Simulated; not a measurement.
**Si4F: what a guessed cell relaxes into**

Aim: relax a trial structure of Si4F and see where it ends.

Method: DFT PBE, scalar-relativistic, plane waves, PAW.

1 further run of the same task is left out (it didn't finish).

### 1 The system as given

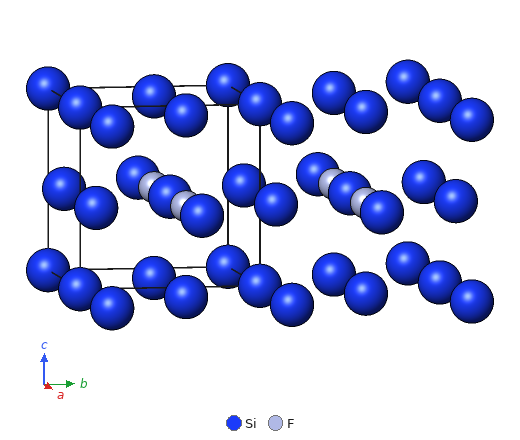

Start, viewed slightly off an axis; silicon blue, fluorine light blue. 2×2×1 cells are drawn. Atoms on the faces are drawn again on the opposite ones.

As a file:

```xyz
5
Lattice="4.1971 0.0000 0.0000 0.0000 4.1971 0.0000 0.0000 0.0000 4.1971" Properties=species:S:1:pos:R:3 pbc="T T T"
Si    0.0000    0.0000    0.0000
Si    2.0985    2.0985    0.0000
Si    2.0985    0.0000    2.0985
Si    0.0000    2.0985    2.0985
F     2.0985    2.0985    2.0985
```

Recipe of the guess: species swapped into a database cell of Mn4N (Pm-3m, No. 221). Its size is a rough estimate.

### 2 Probe: one point on a coarse mesh

input.yaml reads:

```yaml
crystal:
  lattice:
    - [4.19705917, 0.0, 0.0]
    - [0.0, 4.19705917, 0.0]
    - [0.0, 0.0, 4.19705917]
  atoms:
    - { symbol: Si, position: [0.0, 0.0, 0.0] }
    - { symbol: Si, position: [0.5, 0.5, 0.0] }
    - { symbol: Si, position: [0.5, 0.0, 0.5] }
    - { symbol: Si, position: [0.0, 0.5, 0.5] }
    - { symbol: F, position: [0.5, 0.5, 0.5] }
basis:
  ecutwfc: 420
kpoints:
  mp_grid: { grid: [4, 4, 4] }
hamiltonian:
  xc: pbe
scf:
  occupations: { method: gaussian, width: 0.1 }
  lower_state_search: "off"
output:
  forces: true
  stress: true
  eigenvalues: true
```

Launch:

```
$ dft run input.yaml --threads 1 --pin off --max-ram 2560MiB --backend cpu --events-out ev --progress --plain --runs-dir out
```

What it wrote (excerpt; [...] marks lines left out):

```text
Warning: RAYON_NUM_THREADS=1 ignored (pool sized by the plan → 1); use --threads N
[...]
Pseudopotentials: kind: paw
Pseudopotential: Si, paw, valence charge 4, recommended cutoff 420 eV (normal), Si.paw
Pseudopotential: F, paw, valence charge 7, recommended cutoff 420 eV (normal), F.paw
Functional definition: PBE
[...]
Crystal: 5 atoms, lattice volume = 73.932 Å³
Basis set: ecut = 420 eV, 1419 PW (Γ), exchange–correlation on 60×60×60 points (8 copies of the dense FFT grid, shifted against one another)
Bands: 17, of which v1, the nominal top of the filled ones, is band 12 counted from 1 (11 counted from 0)
Symmetry: 48 space group operations
Space group: Pm-3m (ITA 221), of the structure as read, at distance tolerance 4.2e-5 Å
[...]
Fermi energy:    9.182700 eV
[...]
--- Forces (eV/Å), atoms counted from 1 ---
  atom   1  Si    -0.00000000     0.00000000     0.00000000
  atom   2  Si    -0.00000000     0.00000000     0.00000000
  atom   3  Si    -0.00000000    -0.00000000    -0.00000000
  atom   4  Si     0.00000000     0.00000000     0.00000000
  atom   5  F      0.00000000    -0.00000000     0.00000000
[...]
--- Stress (GPa, compression-positive) ---
        9.663721       0.000000       0.000000
        0.000000       9.663721       0.000000
        0.000000       0.000000       9.663721
  P = ⅓ Tr σ = 9.6637 GPa (96.637 kbar)
--- Band table (eV; the first three rows and the last of 10) ---
  k-point 0: bands = ["-19.2784", "-2.5438", "-1.7794", "-1.7794", "-1.7794", "3.9917", "3.9917", "5.8853", "6.2237", "6.2237", "6.2237", "11.3391", "11.3391", "11.3391", "13.1509", "13.1509", "13.1509"]
[...]
```

It took 0.96 s on 1 thread of Intel Xeon 6975P-C (Granite Rapids), shared host; peak memory 0.36 GiB.

Read-out: pressure 9.7 GPa, largest force 0.00 eV/Å, gap on this mesh none (metal). A guess like this is first relaxed loosely on the coarse mesh.

### 3 Spin check on a coarse mesh

Changes to input.yaml since step 2:

```diff
@@ -10,3 +10,3 @@
     - { symbol: Si, position: [0.0, 0.5, 0.5] }
-    - { symbol: F, position: [0.5, 0.5, 0.5] }
+    - { symbol: F, position: [0.5, 0.5, 0.5], spin: 1.0 }
 basis:
@@ -24 +24,4 @@
   eigenvalues: true
+  populations: true
+magnetization:
+  spin_polarized: true
```

Launch:

```
$ dft run input.yaml --threads 1 --pin off --max-ram 2560MiB --backend cpu --events-out ev --progress --plain --runs-dir out
```

What it wrote (excerpt; [...] marks lines left out):

```text
[...]
SCF converged after 13 iterations
Magnetization: 0.0000 μB (11.5000 up, 11.5000 down)
Absolute magnetization: 0.0000 μB (∫|ρ↑−ρ↓|, with the PAW one-centre terms)
Spin contamination: 0.0000 ħ² per cell (⟨S²⟩ above its minimum at these occupations)
[...]
  k-point 0 ↑: bands = ["-19.2784", "-2.5438", "-1.7794", "-1.7794", "-1.7794", "3.9917", "3.9917", "5.8852", "6.2237", "6.2237", "6.2237", "11.3391", "11.3391", "11.3391", "13.1509", "13.1509", "13.1509"]
[...]
--- Löwdin populations: 5 sites ---
  site symbol       q [e]    m [muB]
     0     Si      3.8965     0.0000
     1     Si      3.8227     0.0000
     2     Si      3.8227     0.0000
     3     Si      3.8227     0.0000
     4      F      7.3371    -0.0000
  spilling = 0.012965 (of n_electrons = 23.000000)
```

It took 1.4 s on 1 thread of Intel Xeon 6975P-C (Granite Rapids), shared host; peak memory 0.36 GiB.

Per atom:

| atom | Löwdin electrons |
| --- | --- |
| Si1 | 3.90 |
| Si2 | 3.82 |
| Si3 | 3.82 |
| Si4 | 3.82 |
| F5 | 7.34 |

The Löwdin counts miss 0.30 of the 23 electrons, which the atomic orbitals do not span, so they are no charges.

The same cell is solved with trial moments on F. The largest site moment that stays is 0.00 μB and the cell's total 0.00 μB. The workflow keeps spin only above 0.25 μB on a site, so the next run goes without spin.

(Part 1 of 3 ends here.)
